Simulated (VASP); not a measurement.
# CeTiGe₃: which moments are parallel?

CeTiGe₃ in the hexagonal space group P6₃/mmc. Collinear spins, PBEsol+U in VASP. Red arrows stand for moments up, blue ones for moments down; the arrows' direction in space is only a way to draw them. Other atoms are drawn small. Thin lines mark a cell that repeats in the calculation.

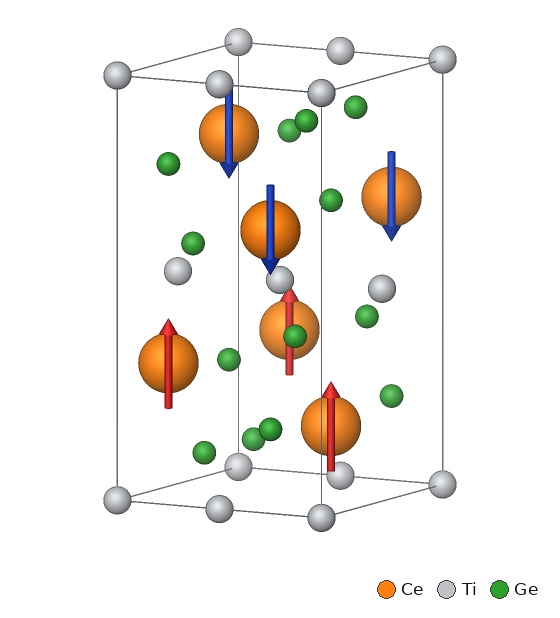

The Ce atoms carry 0.57 μB each, as VASP attributes them to the atoms. Counted once each, as many moments point up as down, so the order is antiferromagnetic; the picture shows some atoms more than once. Seen from any one Ce atom, of the 6 Ce at 4.66 Å, 4 are parallel and 2 antiparallel; both Ce at 5.89 Å are parallel; of the 6 Ce at 6.25 Å, 2 are parallel and 4 antiparallel. One run doesn't tell whether another order has a lower energy.

The run (VASP, SCF, PBEsol+U, spin-polarised, CeTiGe3, 20 atoms, k-mesh 6×3×6, cutoff 380 eV) took 13 min on 4 MPI ranks of Intel Xeon 6975P-C (Granite Rapids), shared host.
